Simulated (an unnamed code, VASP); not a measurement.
# Cross-check of NaYS2 between VASP and the unnamed code

Aim: how closely do two programs agree when they are given the same cell, functional and k mesh?

Main program and level: unnamed code; plane waves, with VASP 6.6.1 beside it; single point at PBEsol.

## 1. The structure

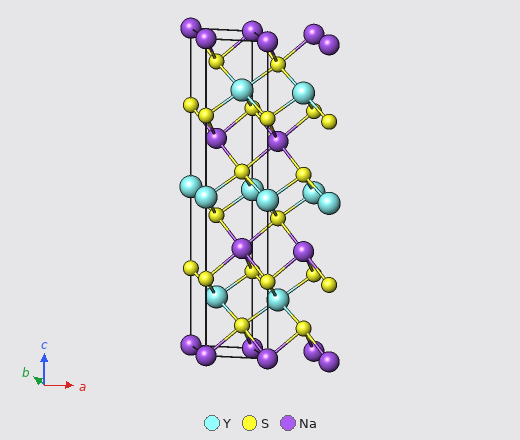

The cell as given, slightly off an axis (yttrium teal, sulfur yellow, sodium purple). 2×1×1 cells are drawn. This picture shows the conventional cell, with its axes. Bonds to atoms that aren't drawn are left out. Some periodic images of atoms are drawn too.

## 2. VASP: single point, PBEsol

A single point gives forces, pressure and levels at one fixed geometry, so differences don't come from the geometry; what else differs is listed under the comparison.

Lines of VASP's logs that name or quote its potential files are left out.

INCAR

```
SYSTEM = NaYS2
PREC = Accurate
ENCUT = 400
EDIFF = 1E-05
NELM = 100
ISMEAR = 0
SIGMA = 0.05
LREAL = .FALSE.
ALGO = Normal
GGA = PS
NBANDS = 21
LASPH = .TRUE.
LORBIT = 11
LWAVE = .FALSE.
LCHARG = .FALSE.
KPAR = 8
```

POSCAR

```
NaYS2
1.0
    1.9802000000      1.1432690030      6.6223333333
   -1.9802000000      1.1432690030      6.6223333333
    0.0000000000     -2.2865380061      6.6223333333
Y S Na
1 2 1
Direct
    0.5000000000      0.5000000000      0.5000000000
    0.7574000000      0.7574000000      0.7574000000
    0.2426000000      0.2426000000      0.2426000000
    0.0000000000      0.0000000000      0.0000000000
```

KPOINTS

```
Automatic mesh
0
Gamma
6 6 6
0 0 0
```

PAW data sets: Y_sv, S and Na_pv (PBE family, release 64).

Started as:

```bash
mpirun -np 8 vasp_std
```

Numbers of over 12 decimals in the logs are rounded to 6 here.

What it wrote:

```text
[banner, memory and clock lines left out]
running    8 mpi-ranks, on    1 nodes
 distrk:  each k-point on    1 cores,    8 groups
 distr:  one band on    1 cores,    1 groups

 POSCAR found type information on POSCAR Y S Na
 POSCAR found :  3 types and       4 ions
|                                                                             |
|           W    W    AA    RRRRR   N    N  II  N    N   GGGG   !!!           |
|           W    W   A  A   R    R  NN   N  II  NN   N  G    G  !!!           |
|           W    W  A    A  R    R  N N  N  II  N N  N  G       !!!           |
|           W WW W  AAAAAA  RRRRR   N  N N  II  N  N N  G  GGG   !            |
|           WW  WW  A    A  R   R   N   NN  II  N   NN  G    G                |
|           W    W  A    A  R    R  N    N  II  N    N   GGGG   !!!           |
|                                                                             |
|     For optimal performance we recommend to set                             |
|       NCORE = 2 up to number-of-cores-per-socket                            |
|     NCORE specifies how many cores store one orbital (NPAR=cpu/NCORE).      |
|     This setting can greatly improve the performance of VASP for DFT.       |
|     The default, NCORE=1 might be grossly inefficient on modern             |
|     multi-core architectures or massively parallel machines. Do your        |
|     Unfortunately you need to use the default for GW and RPA                |
|     calculations (for HF NCORE is supported but not extensively tested      |
|     yet).                                                                   |
|                                                                             |

|                                                                             |
|               ----> ADVICE to this user running VASP <----                  |
|                                                                             |
|     You enforced a specific xc type in the INCAR file but a different       |
|     [... a line on the potential file left out ...]
|     I HOPE YOU KNOW WHAT YOU ARE DOING!                                     |
|                                                                             |

 LDA part: xc-table for (Slater+PW92), standard interpolation
 POSCAR, INCAR and KPOINTS ok, starting setup
 FFT: planning ... GRIDC
 FFT: planning ... GRID_SOFT
 FFT: planning ... GRID
 WAVECAR not read
 entering main loop
       N       E                     dE             d eps       ncg     rms          rms(c)
DAV:   1     0.184868003647E+03    0.18487E+03   -0.12759E+04  1424   0.116E+03
DAV:   2    -0.845074357644E+01   -0.19332E+03   -0.18240E+03  1531   0.305E+02
DAV:   3    -0.253086900546E+02   -0.16858E+02   -0.16501E+02  2179   0.815E+01
DAV:   4    -0.261255527195E+02   -0.81686E+00   -0.81404E+00  1973   0.146E+01
DAV:   5    -0.261489842555E+02   -0.23432E-01   -0.23428E-01  1925   0.214E+00    0.291E+01
DAV:   6    -0.246161115891E+02    0.15329E+01   -0.34545E+00  1530   0.878E+00    0.220E+01
DAV:   7    -0.246018863637E+02    0.14225E-01   -0.21476E+00  1931   0.699E+00    0.705E+00
DAV:   8    -0.245305312536E+02    0.71355E-01   -0.67572E-01  1490   0.426E+00    0.169E+00
DAV:   9    -0.245230811222E+02    0.74501E-02   -0.60739E-02  1663   0.125E+00    0.388E-01
DAV:  10    -0.245231102448E+02   -0.29123E-04   -0.43195E-03  1922   0.375E-01    0.162E-01
DAV:  11    -0.245231218262E+02   -0.11581E-04   -0.31805E-04  2050   0.100E-01    0.517E-02
DAV:  12    -0.245231234366E+02   -0.16104E-05   -0.30338E-05  1503   0.318E-02
   1 F= -.24523123E+02 E0= -.24523123E+02  d E =-.137663E-25
```

Parts of OUTCAR (step 2):

```text
ion  position               nearest neighbor table
   1  0.500  0.500  0.500-   3 2.74   2 2.74   3 2.74   3 2.74   2 2.74   2 2.74
   2  0.757  0.757  0.757-   1 2.74   1 2.74   1 2.74
   3  0.243  0.243  0.243-   1 2.74   1 2.74   1 2.74
   4  0.000  0.000  0.000-

  LATTYP: Found a trigonal (rhomboedric) cell.
 ALAT       =     7.0059656601
 COS(alpha) =     0.8402237958

 Subroutine GETGRP returns: Found 12 space group operations
 (whereof 12 operations were pure point group operations)

The static configuration has the point symmetry D_3d.

 Found     32 irreducible k-points:

   k-points           NKPTS =     32   k-points in BZ     NKDIM =     32   number of bands    NBANDS=     21

   dimension x,y,z NGX =    48 NGY =   48 NGZ =   48
   dimension x,y,z NGXF=    96 NGYF=   96 NGZF=   96

   ENCUT  =  400.0 eV  29.40 Ry    5.42 a.u.  11.42 11.42 11.42*2*pi/ulx,y,z

   NELECT =      30.0000    total number of electrons

 k-points in reciprocal lattice and weights: Automatic mesh
   0.00000000  0.00000000  0.00000000       0.005
   0.16666667  0.00000000  0.00000000       0.028
   0.33333333  0.00000000  0.00000000       0.028
   0.50000000 -0.00000000 -0.00000000       0.014
   0.16666667  0.16666667  0.00000000       0.028
   0.33333333  0.16666667  0.00000000       0.056
   0.50000000  0.16666667 -0.00000000       0.056
  -0.33333333  0.16666667  0.00000000       0.056
  -0.16666667  0.16666667  0.00000000       0.028
[...]
-0.33333333  0.50000000  0.33333333       0.028
   0.50000000  0.50000000  0.50000000       0.005

 average (electrostatic) potential at core
       1 -37.0058       2 -87.4837       3 -87.4837       4 -45.6241

 E-fermi :   2.5285

 k-point     1 :       0.0000    0.0000    0.0000
  band No.  band energies     occupation
    ...
     11       0.5545      2.00000
     12       0.5545      2.00000
     13       2.0196      2.00000
     14       2.1704      2.00000
     15       2.1704      2.00000
     16       5.6031      0.00000
     17       5.6031      0.00000
     18       6.0409      0.00000
     19       6.1719      0.00000
     20       7.4973      0.00000
    ...

 k-point     2 :       0.1667    0.0000    0.0000
  band No.  band energies     occupation
    ...
     11       0.2233      2.00000
     12       0.6246      2.00000
     13       1.1211      2.00000
     14       1.8716      2.00000
     15       2.0307      2.00000
     16       5.3895      0.00000
     17       6.1283      0.00000
     18       6.2361      0.00000
     19       6.9919      0.00000
     20       7.5665      0.00000
    ...

 k-point     3 :       0.3333    0.0000    0.0000
  band No.  band energies     occupation
    ...
     11      -0.1337      2.00000
     12       0.1665      2.00000
     13       0.6686      2.00000
     14       1.4365      2.00000
     15       1.5349      2.00000
     16       4.9901      0.00000
     17       6.9922      0.00000
     18       7.0095      0.00000
     19       7.5018      0.00000
     20       8.2164      0.00000
    ...

  Total       -0.7081495     -0.7081495     -0.5995094      0.0000000      0.0000000      0.0000000
  in kB      -12.6129235    -12.6129235    -10.6779235      0.0000000      0.0000000      0.0000000
  external PRESSURE =     -11.9679235 kB  Pullay stress =       0.0000000 kB

  energy-cutoff  :      400.00
  volume of cell :       89.95
      direct lattice vectors                 reciprocal lattice vectors
     1.980200000  1.143269003  6.622333333     0.252499748  0.145780797  0.050334726
    -1.980200000  1.143269003  6.622333333    -0.252499748  0.145780797  0.050334726
     0.000000000 -2.286538006  6.622333333     0.000000000 -0.291561594  0.050334726

 POSITION                                       TOTAL-FORCE (eV/Angst)
 -----------------------------------------------------------------------------------
      0.00000     -0.00000      9.93350         0.000000     -0.000000     -0.000000
      0.00000     -0.00000     15.04727        -0.000000     -0.000000      0.111348
      0.00000     -0.00000      4.81973        -0.000000      0.000000     -0.111348
      0.00000      0.00000      0.00000        -0.000000     -0.000000     -0.000000
 -----------------------------------------------------------------------------------
    total drift:                               -0.000000     -0.000000      0.000000

  FREE ENERGIE OF THE ION-ELECTRON SYSTEM (eV)
  ---------------------------------------------------
  free  energy   TOTEN  =       -24.5231234366 eV

  energy  without entropy=      -24.5231234366  energy(sigma->0) =      -24.52312344

 total charge
# of ion       s       p       d       f       tot
--------------------------------------------------
    1        2.181   6.406   0.907   0.069   9.563
    2        1.315   2.443   0.000   0.000   3.758
    3        1.315   2.443   0.000   0.000   3.758
    4        0.047   5.983   0.000   0.000   6.030
--------------------------------------------------
tot          4.857  17.276   0.907   0.069  23.109

[... 3 further parts left out ...]
```

The run ends at a pressure of -1.20 GPa, with forces up to 0.11 eV/Å.

## 3. The unnamed code: single point, PBEsol

The unnamed code runs on its default PAW (the set named soft_2) files.

The same cell, functional, mesh and smearing now go to the unnamed code, which takes its cutoff from its data sets.

input.yaml

```yaml
crystal:
  lattice:
    - [1.9802, 1.143269003, 6.6223333333]
    - [-1.9802, 1.143269003, 6.6223333333]
    - [0.0, -2.2865380061, 6.6223333333]
  atoms:
    - { symbol: "Y", position: [0.5, 0.5, 0.5] }
    - { symbol: S, position: [0.7574, 0.7574, 0.7574] }
    - { symbol: S, position: [0.2426, 0.2426, 0.2426] }
    - { symbol: Na, position: [0.0, 0.0, 0.0] }
hamiltonian:
  xc: pbesol
  pseudopotentials: { kind: paw }
kpoints:
  mp_grid: { grid: [6, 6, 6] }
scf:
  occupations: { method: gaussian, width: 0.05 }
  n_extra_bands: 5
output:
  forces: true
  stress: true
  eigenvalues: true
```

Started as:

```bash
dft run input.yaml --threads 2 --pin off --max-ram 4608MiB --backend cpu --events-out ev --progress --plain --runs-dir out
```

What it wrote:

```text
basis.fft_grid_basis auto: the FFT boxes are laid along the combinations [[1, 0, -1], [0, 1, -1], [0, 0, 1]] of the cell's own vectors, 3.960, 3.960 and 7.006 Å long. The dense box has 27×27×48 points. Along the cell's own vectors, as sized, it would have 48×48×48, 3.16 times as many. Of the 12 symmetry operations that the crystal satisfies within crystal.symmetry.tolerance (time reversal apart; of a slab, those that [...]
scf.n_extra_bands = 5 over 16 filled bands (N_el = 32.0): the run solves 21 bands
Engine: dft, x86_64-unknown-linux-gnu
Pseudopotentials: kind: paw
Pseudopotential: Y, paw, valence charge 11, recommended cutoff 420 eV (normal), Y.paw
Pseudopotential: S, paw, valence charge 6, recommended cutoff 420 eV (normal), S.paw
Pseudopotential: Na, paw, valence charge 9, recommended cutoff 420 eV (normal), Na.paw
Functional definition: PBEsol
  exchange = pbesol_x
  correlation = pbesol_c
Crystal: 4 atoms, lattice volume = 89.954 Å³
Basis set: ecut = 420 eV, 1763 PW (Γ), FFT grids on a1−a3, a2−a3, a3, exchange–correlation on 54×54×96 points (8 copies of the dense FFT grid, shifted against one another)
Bands: 21, of which v1, the nominal top of the filled ones, is band 16 counted from 1 (15 counted from 0)
Symmetry: 12 space group operations
Space group: R-3m (ITA 166), of the structure as read, at distance tolerance 4.5e-5 Å
k-points: 32 of 216
Non-local potential: Y, projectors of the file, l = 0: 3, l = 1: 2, l = 2: 2, l = 3: 1
Non-local potential: S, projectors of the file, l = 0: 2, l = 1: 2, l = 2: 2
Non-local potential: Na, projectors of the file, l = 0: 3, l = 1: 2, l = 2: 1
PAW form: soft (Blöchl's): semilocal exchange-correlation on the pseudo side does not see the compensation charge
PAW frozen core: Y, regenerated for the run's functional, and the local potential with it (the file was generated under x = pbe(κ = 0.804, μ = 0.219515), c = pbe(β = 0.066725))
PAW frozen core: S, regenerated for the run's functional, and the local potential with it (the file was generated under x = pbe(κ = 0.804, μ = 0.219515), c = pbe(β = 0.066725))
PAW frozen core: Na, regenerated for the run's functional, and the local potential with it (the file was generated under x = pbe(κ = 0.804, μ = 0.219515), c = pbe(β = 0.066725))
PAW one-centre angular grid: Y, 590 points (default); XC on 64 Gauss nodes
PAW one-centre angular grid: S, 110 points (default); XC on 64 Gauss nodes
PAW one-centre angular grid: Na, 110 points (default); XC on 64 Gauss nodes
Initial density: superposition of atomic densities (neutral atoms: chi_scale 0, normalization atom), corrected by the library's trained network
Initial wavefunctions: pseudopotential atomic-orbital guess
Functional: x = pbesol(κ = 0.804, μ = 0.123457), c = pbesol(β = 0.046)
SCF iter   1: F=—  HF=-7048.309945 eV  |F-HF|=—  |Δ(HF+E_count)|=         —  Δρ=4.40e-3  dr2=3.03e-2  ethr=1.77e-3  ⟨swp⟩=7.2  Hψ=3217  notcnv=0
preconditioner: auto → Resta (q_TF=auto, 2.297 Å⁻¹)  ε∞=4.4  [insulator: Δε(μ)=2.077 eV  Ē_g=8.550 eV  σ=0.050 eV  W_gap=1.00  n_scr=22 (ndim 8)  ℏωp=15.7 eV  f_vac=0.001  D(μ)=0.00/eV (n_scr^D=0)  ε∞_Penn≈4.4]
SCF iter   2: F=—  HF=-7048.302155 eV  |F-HF|=—  |Δ(HF+E_count)|=   7.79e-3  Δρ=1.55e-3  dr2=2.93e-3  ethr=9.46e-5  ⟨swp⟩=2.3  Hψ=1107  notcnv=0  defer=1
SCF iter   3: F=—  HF=-7048.301649 eV  |F-HF|=—  |Δ(HF+E_count)|=   5.06e-4  Δρ=5.36e-4  dr2=2.66e-4  ethr=9.17e-6  ⟨swp⟩=2.0  Hψ=860  notcnv=0  defer=1
SCF iter   4: F=—  HF=-7048.301671 eV  |F-HF|=—  |Δ(HF+E_count)|=   2.26e-5  Δρ=7.65e-5  dr2=4.24e-6  ethr=8.31e-7  ⟨swp⟩=2.2  Hψ=881  notcnv=0  defer=1
SCF iter   5: F=—  HF=-7048.301690 eV  |F-HF|=—  |Δ(HF+E_count)|=   1.87e-5  Δρ=1.72e-5  dr2=1.79e-7  ethr=1.32e-8  ⟨swp⟩=2.8  Hψ=1176  notcnv=0  defer=1
SCF iter   6: F=-7048.301690 eV  HF=-7048.301690 eV  |F-HF|=6.78e-9  |Δ(HF+E_count)|=   1.15e-7  Δρ=5.93e-6  dr2=1.83e-8  ethr=3.13e-10  ⟨swp⟩=8.0  Hψ=2950  notcnv=0
SCF 1 converged in 6 iterations: F = -7048.301690 eV  dr2 = 1.83e-8
  greatest PAW one-centre occupation: 0.999 electrons in one spin orbital (limit 2), on the Na atom at site 3 (counted from 0), in its partial waves of l = 0
SCF converged after 6 iterations
Free energy (F): -7048.301690 eV
Harris-Foulkes:  -7048.301690 eV  (|F-HF|=6.78e-9)
Internal energy: -7048.301690 eV  (E = F + TS)
E sigma→0 (E₀):  -7048.301690 eV
Fermi energy:    6.673945 eV
--- Per-component energies (eV) ---
  E_band       = -327.095405
  E_kinetic    = 640.970601
  E_local      = -2134.570760  (includes V_loc(G=0)·N_el)
  E_nonlocal   = 223.744740
  E_hartree    = 735.881189
  E_xc         = -404.732204
  E_vxc        = -425.666373  (∫ρ·V_xc dr)
  E_paw        = -4195.128065  (= ΣΔE_a)
  E_vpaw       = -103.339188  (= ΣTr[D̂ρ^β])
  E_aug_tail   = -0.000031  (compensation charges beyond the density's cutoff)
  E_ewald      = -1914.794526
  E_core_change = 0.327365  (= ΣΔE_core)
  E_smearing   = -0.000000  (= −TS)
  E_closure    = 0.000000  (closes the sum)
  Σ components = -7048.301690   (vs F -7048.301690, Δ=0.00e0)
--- Forces (eV/Å), atoms counted from 1 ---
  atom   1  Y      0.00000000     0.00000000     0.00000000
  atom   2  S      0.00000000    -0.00000000     0.11064331
  atom   3  S      0.00000000     0.00000000    -0.11064331
  atom   4  Na     0.00000000     0.00000000    -0.00000000
  max |Σ_I F_I| component: 1.39e-17 eV/Å
--- Stress (GPa, compression-positive) ---
       -1.201654       0.000000      -0.000000
        0.000000      -1.201654      -0.000000
       -0.000000      -0.000000      -1.029873
  P = ⅓ Tr σ = -1.1444 GPa (-11.444 kbar)
--- Band table (eV; the first three rows and the last of 32) ---
  k-point 0: bands = [... 12 lower, 3.9746, 5.4382, 5.5897, 5.5897, 9.0219, 9.0219, 9.4608, 9.6018, ... 1 higher]
  k-point 1: bands = [... 12 lower, 4.0447, 4.5429, 5.2911, 5.4506, 8.8099, 9.5474, 9.6550, 10.4140, ... 1 higher]
  k-point 2: bands = [... 12 lower, 3.5882, 4.0889, 4.8584, 4.9543, 8.4117, 10.4129, 10.4289, 10.9193, ... 1 higher]
  k-point 31: bands = [... 12 lower, 4.0287, 4.0350, 5.4801, 5.4801, 9.0631, 9.0631, 9.2436, 11.1190, ... 1 higher]
```

Wall time 1.4 s (2 threads of Intel Xeon Platinum 8488C (Sapphire Rapids), shared host); peak memory 0.41 GiB.

The run ends at a pressure of -1.14 GPa, with forces up to 0.11 eV/Å.

## 4. Differences

Known differences besides the PAW data sets themselves: the data sets hold 32 valence electrons in the unnamed code (default PAW (the set named soft_2) files) and 30 in VASP; the cutoff is 420 eV in the unnamed code and 400 eV in VASP; the unnamed code makes its cores anew for this functional, VASP keeps those of its PBE data sets. Total energies have different zeros and are not compared.

Compared:

```
              quantity  unnamed  VASP  difference
        pressure (GPa)   -1.14  -1.20       +0.05
gap on the k mesh (eV)   2.169  2.167      +0.002
```

Forces (eV/Å; atoms numbered as in POSCAR):

```csv
atom,"unnamed code x, y, z","VASP x, y, z"
Y1,"0.000, 0.000, 0.000","0.000, 0.000, 0.000"
S2,"0.000, 0.000, 0.111","0.000, 0.000, 0.111"
S3,"0.000, 0.000, -0.111","0.000, 0.000, -0.111"
Na4,"0.000, 0.000, 0.000","0.000, 0.000, 0.000"
```

The forces differ by 0.3 meV/Å r.m.s., which is 0.6 % of the r.m.s. force of 0.05 eV/Å (both taken over all components).

## 5. Results

| Property | Result |
| --- | --- |
| r.m.s. force difference (single point, PBEsol) | 0.29 meV/Å |

**Reading.** The r.m.s. force difference is 0.29 meV/Å (single point, PBEsol), within the 12 meV/Å picked in this series as the mark of a large difference. How closely two codes agree says nothing of how well the functional describes the real material.

[Lines on the potential files, build, host, timing and source positions are cut from VASP's logs without a mark.]

[Logs are printed without paths, hosts, clocks, repeated set-up lines and the standing remarks that a program may print on its own settings, such as how far it seeks lower states.]

[Hosts, paths, dates, database ids (printed as entryN), source tags and the programs' standing remarks are cut or masked in the printed files.]
